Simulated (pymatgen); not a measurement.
# X-ray and neutron powder patterns of LiCo₂O₄

LiCo₂O₄ (space group R3m, No. 160), a = 2.814 Å and c = 28.272 Å (computed by DFT). Both patterns were computed from this one structure by kinematic theory, for Ag Kα radiation (0.5609 Å) and neutrons of 1.494 Å (nuclear scattering alone). The axis d doesn’t depend on the wavelength, so lines of the same planes stand at the same place.

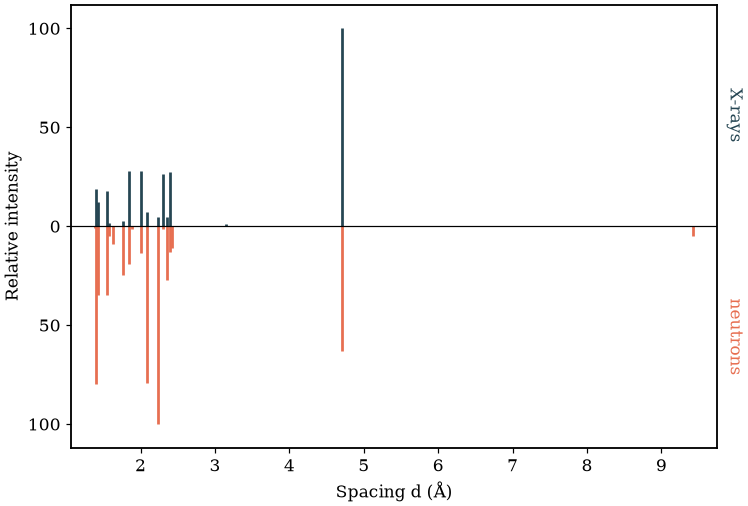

In the range that both cover, (006) (d = 4.712 Å) is the strongest line with X-rays and (015) (d = 2.238 Å) with neutrons. (015) goes from 5 % with X-rays to 100 % with neutrons. (006) goes from 100 % with X-rays to 63 % with neutrons. X-rays scatter from electrons, so Co with 27 of them outweighs Li with 3, and the atoms' scattering falls off towards small d. Neutrons scatter from nuclei, without such a fall-off, and with scattering lengths that have nothing to do with the number of electrons: 2.5 fm for Co, 5.8 fm for O and −1.9 fm for Li. The negative sign of Li means a phase opposite to that of the other nuclei. Both patterns are scaled to their strongest line in the range shown; lines under about 0.5 % are missing. The run says nothing on whether this crystal structure is the stable one.

Wall times of the underlying runs (pymatgen, LiCo2O4), all on 1 thread of Arm Neoverse V2, shared host:

| run | wall time |
| --- | --- |
| X-ray powder pattern | 1.2 s |
| neutron powder pattern | 1.2 s |
